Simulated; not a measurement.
# ScB2: varying the input

Aim: change settings of a sound input for ScB2 at random, sound and unsound, see how each run ends, and step back from each failure until it runs.

Method: DFT PBE, scalar-relativistic, plane waves, PAW for the reference; the trials change it, as their inputs show.

18 further runs of the same task are left out: 2 for a broken database entry, 1 for a known fault of the program, 6 that didn't finish, 9 set aside as unsound or not needed.

## Step 1: The system as given

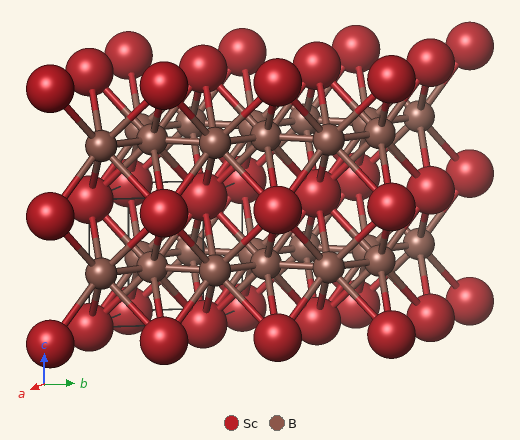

The starting structure, seen slightly off an axis (scandium red, boron brown). 2×3×2 cells are drawn. Atoms on the faces are drawn again on the opposite ones.

Coordinates:

```cif
data_structure
_symmetry_space_group_name_H-M 'P 1'
_symmetry_Int_Tables_number 1
_cell_length_a 3.1500
_cell_length_b 3.1500
_cell_length_c 3.5200
_cell_angle_alpha 90.000
_cell_angle_beta 90.000
_cell_angle_gamma 120.000
_cell_volume 30.25
loop_
_atom_site_label
_atom_site_type_symbol
_atom_site_fract_x
_atom_site_fract_y
_atom_site_fract_z
_atom_site_occupancy
Sc1 Sc 0.00000 0.00000 0.00000 1
B1 B 0.33333 0.66667 0.50000 1
B2 B 0.66667 0.33333 0.50000 1
```

The structure comes from the Crystallography Open Database; it is used as listed.

## Step 2: The reference run

input.yaml

```yaml
crystal:
  lattice:
    - [3.1499999905, 0.0, 0.0]
    - [-1.5749999953, 2.7279800137, 0.0]
    - [0.0, 0.0, 3.52]
  atoms:
    - { symbol: Sc, position: [0.0, 0.0, 0.0] }
    - { symbol: B, position: [0.3333333333, 0.6666666667, 0.5] }
    - { symbol: B, position: [0.6666666667, 0.3333333333, 0.5] }
basis:
  ecutwfc: 420
kpoints:
  mp_grid: { grid: [6, 6, 4] }
hamiltonian:
  xc: pbe
scf:
  occupations: { method: gaussian, width: 0.1 }
output:
  forces: true
  stress: true
  eigenvalues: true
```

The run is started by

```
> dft run input.yaml --threads 1 --pin off --max-ram 1331MiB --backend cpu --events-out ev --progress --plain --runs-dir out
```

Output (excerpt; [...] marks lines left out):

```text
Warning: RAYON_NUM_THREADS=1 ignored (pool sized by the plan → 1); use --threads N
[...]
Pseudopotentials: kind: paw
Pseudopotential: Sc, paw, valence charge 11, recommended cutoff 420 eV (normal), Sc.paw
Pseudopotential: B, paw, valence charge 3, recommended cutoff 420 eV (normal), B.paw
Functional definition: PBE
[...]
Crystal: 3 atoms, lattice volume = 30.248 Å³
Basis set: ecut = 420 eV, 563 PW (Γ), exchange–correlation on 48×48×48 points (8 copies of the dense FFT grid, shifted against one another)
Bands: 13, of which v1, the nominal top of the filled ones, is band 9 counted from 1 (8 counted from 0)
Symmetry: 24 space group operations
Space group: P6/mmm (ITA 191), of the structure as read, at distance tolerance 3.1e-5 Å
k-points: 21 of 144
[...]
SCF iter   1: F=—  HF=-2450.180669 eV  |F-HF|=—  |Δ(HF+E_count)|=         —  Δρ=2.33e-3  dr2=2.54e-3  ethr=1.77e-3  ⟨swp⟩=4.2  Hψ=1307  notcnv=0
[...]
SCF iter   6: F=-2450.179631 eV  HF=-2450.179631 eV  |F-HF|=1.68e-11  |Δ(HF+E_count)|=  4.45e-10  Δρ=7.21e-7  dr2=7.47e-11  ethr=4.49e-11  ⟨swp⟩=2.1  Hψ=878  notcnv=0
[...]
SCF converged after 6 iterations
Free energy (F): -2450.179631 eV
[...]
E sigma→0 (E₀):  -2450.174917 eV
Entropy (-TS):   -0.009429 eV (-3.143 meV/atom)
Fermi energy:    11.905381 eV
[...]
--- Forces (eV/Å), atoms counted from 1 ---
  atom   1  Sc     0.00000000    -0.00000000     0.00000000
  atom   2  B     -0.00000000    -0.00000000     0.00000000
  atom   3  B      0.00000000     0.00000000     0.00000000
[...]
--- Stress (GPa, compression-positive) ---
       -2.016166       0.000000       0.000000
       -0.000000      -2.016166       0.000000
        0.000000       0.000000       1.300271
  P = ⅓ Tr σ = -0.9107 GPa (-9.107 kbar)
--- Band table (eV; the first three rows and the last of 21) ---
  k-point 0: bands = ["-36.2467", "-14.9634", "-14.6676", "-14.6676", "0.4427", "10.4603", "11.1461", "11.1461", "11.6367", "16.1109", "16.1109", "16.8685", "16.8685"]
[...]
```

Run time: 2.2 s. Hardware: 1 thread of an x86-64 CPU, shared host; peak memory 0.3 GiB.

This run gives -816.7250 eV/atom at zero smearing, pressure -0.91 GPa and no gap on the mesh.

These settings were drawn at random to show what each does; none of the numbers is a converged property of the crystal. Energies are extrapolated to zero smearing. Many trials also carry a cap on SCF cycles, which stays when other changes are undone.

## Step 3: Trial 1

input.yaml, as its differences from that of step 2:

```diff
@@ -2,5 +2,5 @@
   lattice:
-    - [3.1499999905, 0.0, 0.0]
-    - [-1.5749999953, 2.7279800137, 0.0]
-    - [0.0, 0.0, 3.52]
+    - [3.111737095, 0.0, 0.0]
+    - [-1.5558685475, 2.6948433741, 0.0]
+    - [0.0, 0.0, 3.4772427325]
   atoms:
@@ -16,3 +16,4 @@
 scf:
-  occupations: { method: gaussian, width: 0.1 }
+  occupations: { method: tetrahedron_uncorrected }
+  max_iter: 20
 output:
```

The run is started by

```
> dft run input.yaml --threads 1 --pin off --max-ram 1331MiB --backend cpu --events-out ev --progress --plain --runs-dir out
```

Output (excerpt; [...] marks lines left out):

```text
Warning: RAYON_NUM_THREADS=1 ignored (pool sized by the plan → 1); use --threads N
[...]
Pseudopotentials: kind: paw
Pseudopotential: Sc, paw, valence charge 11, recommended cutoff 420 eV (normal), Sc.paw
Pseudopotential: B, paw, valence charge 3, recommended cutoff 420 eV (normal), B.paw
Functional definition: PBE
[...]
Crystal: 3 atoms, lattice volume = 29.159 Å³
Basis set: ecut = 420 eV, 563 PW (Γ), exchange–correlation on 48×48×48 points (8 copies of the dense FFT grid, shifted against one another)
Bands: 13, of which v1, the nominal top of the filled ones, is band 9 counted from 1 (8 counted from 0)
Symmetry: 24 space group operations
Space group: P6/mmm (ITA 191), of the structure as read, at distance tolerance 3.1e-5 Å
k-points: 21 of 144
[...]
SCF iter   1: F=—  HF=-2450.001293 eV  |F-HF|=—  |Δ(HF+E_count)|=         —  Δρ=3.30e-3  dr2=6.44e-3  ethr=1.77e-3  ⟨swp⟩=4.3  Hψ=1278  notcnv=0
[...]
SCF iter   6: F=-2449.999245 eV  HF=-2449.999245 eV  |F-HF|=1.23e-11  |Δ(HF+E_count)|=   1.02e-9  Δρ=8.38e-7  dr2=1.42e-10  ethr=2.87e-10  ⟨swp⟩=2.0  Hψ=1030  notcnv=0
[...]
SCF converged after 6 iterations
Free energy (F): -2449.999245 eV
[...]
E sigma→0 (E₀):  -2449.999245 eV
Entropy (-TS):   -0.002213 eV (-0.738 meV/atom)
Fermi energy:    12.562241 eV
[...]
--- Forces (eV/Å), atoms counted from 1 ---
  atom   1  Sc    -0.00000000     0.00000000     0.00000000
  atom   2  B     -0.00000000     0.00000000    -0.00000000
  atom   3  B      0.00000000     0.00000000     0.00000000
[...]
--- Stress (GPa, compression-positive) ---
        7.160681       0.000000      -0.000000
        0.000000       7.160681       0.000000
       -0.000000       0.000000       7.385182
  P = ⅓ Tr σ = 7.2355 GPa (72.355 kbar)
--- Band table (eV; the first three rows and the last of 21) ---
  k-point 0: bands = ["-35.6047", "-14.3410", "-14.0063", "-14.0063", "0.7957", "10.9754", "11.6305", "11.6305", "12.0963", "16.7672", "16.7672", "17.5654", "17.5654"]
[...]
```

Run time: 2 s. Hardware: 1 thread of an x86-64 CPU, shared host; peak memory 0.29 GiB.

The run converges in 6 SCF iterations on 21 irreducible k-points: energy 58.6 meV per atom above the reference, pressure 7.24 GPa, no gap on the mesh.

## Step 4: Trial 2

input.yaml

```yaml
crystal:
  lattice:
    - [3.1499999905, 0.0, 0.0]
    - [-1.5749999953, 2.7279800137, 0.0]
    - [0.0, 0.0, 3.52]
  atoms:
    - { symbol: Sc, position: [0.0366571601, 0.0733143201, 0.0] }
    - { symbol: B, position: [0.3333333333, 0.6666666667, 0.5] }
    - { symbol: B, position: [0.6666666667, 0.3333333333, 0.5] }
basis: {}
kpoints:
  mp_grid: { grid: [3, 3, 2] }
hamiltonian:
  xc: pbe
  pseudopotentials: { kind: nc }
scf:
  occupations: { method: gaussian, width: 0.1 }
output:
  forces: true
  stress: true
  eigenvalues: true
magnetization:
  spin_polarized: true
  initial_magnetization: 3.0
```

The run is started by

```
> dft run input.yaml --threads 1 --pin off --max-ram 1331MiB --backend cpu --events-out ev --progress --plain --runs-dir out
```

Output (excerpt; [...] marks lines left out):

```text
Warning: RAYON_NUM_THREADS=1 ignored (pool sized by the plan → 1); use --threads N
[...]
Pseudopotentials: kind: nc
Pseudopotential: Sc, nc, valence charge 11, recommended cutoff 1061.244064 eV (normal), Sc.nc.paw (PseudoDojo's, or run here from an input of PseudoDojo's: the run reads no file of this project's for it)
Pseudopotential: B, nc, valence charge 3, recommended cutoff 1116 eV (normal), B.nc.paw
Functional definition: PBE
[...]
Crystal: 3 atoms, lattice volume = 30.248 Å³
Basis set: ecut = 1116 eV, 2581 PW (Γ), exchange–correlation on 72×72×80 points (8 copies of the dense FFT grid, shifted against one another)
Bands: 14, of which v1, the nominal top of the filled ones, is band 9 counted from 1 (8 counted from 0)
Symmetry: 4 space group operations
Space group: Amm2 (ITA 38), of the structure as read, at distance tolerance 3.1e-5 Å
Magnetic group: BNS 38.187 (UNI 285), of the structure as read, at distance tolerance 3.1e-5 Å
k-points: 8 of 18 (time reversal used)
[...]
Starting moments: Σ|m| = 3 μB on 3 of 3 sites
[...]
WARN: the starting moments were not kept: the SCF closed with an absolute magnetisation of 1.8e-6 μB, where they sum to 3 μB in size (3 sites). That is at most 0.1 of that sum. Measured as dr2_m measures the in/out step, that magnetisation stands 8.0e-13 eV from none, at or under the [...]
SCF converged after 21 iterations
Magnetization: 0.0000 μB (8.5000 up, 8.5000 down)
Absolute magnetization: 0.0000 μB (∫|ρ↑−ρ↓|)
Spin contamination: 0.0000 ħ² per cell (⟨S²⟩ above its minimum at these occupations)
Per-site moments (μB) at R_I (Å): [(4.5796012404529867e-7, 0.986352852907375), (1.2159820205234136e-7, 0.7501945036924805), (-5.1824948160822254e-8, 0.7501945036924805)]
Free energy (F): -1480.959971 eV
[...]
E sigma→0 (E₀):  -1480.957286 eV
Entropy (-TS):   -0.005371 eV (-1.790 meV/atom)
Fermi energy:    11.827678 eV
[...]
--- Forces (eV/Å), atoms counted from 1 ---
  atom   1  Sc     0.00000000    -1.36045065     0.00000000
  atom   2  B     -0.00000000     0.69244865     0.00000000
  atom   3  B     -0.00000000     0.66799919     0.00000000
[...]
--- Stress (GPa, compression-positive) ---
       -5.807359       0.000000       0.000000
        0.000000      -6.550828      -0.000000
        0.000000      -0.000000      14.223918
  P = ⅓ Tr σ = 0.6219 GPa (6.219 kbar)
--- Band table (eV; the first three rows and the last of 16) ---
  k-point 0 ↑: bands = ["-36.0725", "-14.8431", "-14.4923", "-14.4898", "0.3508", "10.4182", "11.1098", "11.1558", "11.6597", "16.1955", "16.2259", "16.2333", "16.6957", "18.5835"]
[...]
```

Wall time 11 s (1 thread of an x86-64 CPU, shared host); peak memory 0.33 GiB.

The run converges in 21 SCF iterations on 8 irreducible k-points: pressure 0.62 GPa, largest force 1.360 eV/Å, no gap on the mesh, cell moment 0.00 μB. It warns that the count of filled bands differs between k-points; that the starting moments were lost.

## Step 5: Trial 3

input.yaml, as its differences from that of step 2:

```diff
@@ -12,3 +12,3 @@
 kpoints:
-  mp_grid: { grid: [6, 6, 4] }
+  mp_grid: { grid: [1, 7, 3] }
 hamiltonian:
```

The run is started by

```
> dft run input.yaml --threads 1 --pin off --max-ram 1331MiB --backend cpu --events-out ev --progress --plain --runs-dir out
```

Output (excerpt; [...] marks lines left out):

```text
Warning: crystal.symmetry: narrowed to the stabiliser of the k-point mesh — unitary ops 24 → 8; excluded 16 operations that carry a point of the 1×7×3 mesh (shift [0, 0, 0]) off the mesh (the run samples exactly the mesh kpoints.mp_grid names, as under crystal.symmetry.detect: false, and [...]
Warning: RAYON_NUM_THREADS=1 ignored (pool sized by the plan → 1); use --threads N
[...]
Pseudopotentials: kind: paw
Pseudopotential: Sc, paw, valence charge 11, recommended cutoff 420 eV (normal), Sc.paw
Pseudopotential: B, paw, valence charge 3, recommended cutoff 420 eV (normal), B.paw
Functional definition: PBE
[...]
Crystal: 3 atoms, lattice volume = 30.248 Å³
Basis set: ecut = 420 eV, 563 PW (Γ), exchange–correlation on 48×48×48 points (8 copies of the dense FFT grid, shifted against one another)
Bands: 13, of which v1, the nominal top of the filled ones, is band 9 counted from 1 (8 counted from 0)
Symmetry: 8 space group operations
k-points: 8 of 21
[...]
SCF iter   1: F=—  HF=-2447.526846 eV  |F-HF|=—  |Δ(HF+E_count)|=         —  Δρ=3.35e-2  dr2=1.72e-1  ethr=1.77e-3  ⟨swp⟩=4.5  Hψ=496  notcnv=0
[...]
SCF iter   6: F=-2447.514545 eV  HF=-2447.514545 eV  |F-HF|=2.84e-9  |Δ(HF+E_count)|=   1.99e-8  Δρ=4.23e-6  dr2=5.27e-9  ethr=5.27e-10  ⟨swp⟩=2.8  Hψ=379  notcnv=0
[...]
SCF converged after 6 iterations
Free energy (F): -2447.514545 eV
[...]
E sigma→0 (E₀):  -2447.509388 eV
Entropy (-TS):   -0.010313 eV (-3.438 meV/atom)
Fermi energy:    12.153593 eV
[...]
--- Forces (eV/Å), atoms counted from 1 ---
  atom   1  Sc    -0.00000000     0.00000000     0.00000000
  atom   2  B      0.00000000    -1.67127298     0.00000000
  atom   3  B     -0.00000000     1.67127298     0.00000000
[...]
--- Stress (GPa, compression-positive) ---
       18.440785       0.000000       0.000000
        0.000000       2.883990       0.000000
        0.000000       0.000000       3.304906
  P = ⅓ Tr σ = 8.2099 GPa (82.099 kbar)
--- Band table (eV; the first three rows and the last of 8) ---
  k-point 0: bands = ["-36.0065", "-14.7113", "-14.5267", "-14.3918", "0.4446", "10.4669", "11.1803", "11.1813", "11.7193", "16.2328", "16.3645", "16.9760", "17.0011"]
[...]
```

It took 1.6 s on 1 thread of an x86-64 CPU, shared host; peak memory 0.28 GiB.

The run converges in 6 SCF iterations on 8 irreducible k-points: energy 889 meV per atom above the reference, pressure 8.21 GPa, largest force 1.671 eV/Å, no gap on the mesh. It warns that the mesh lowers the symmetry.

[end of part 1 of 2]
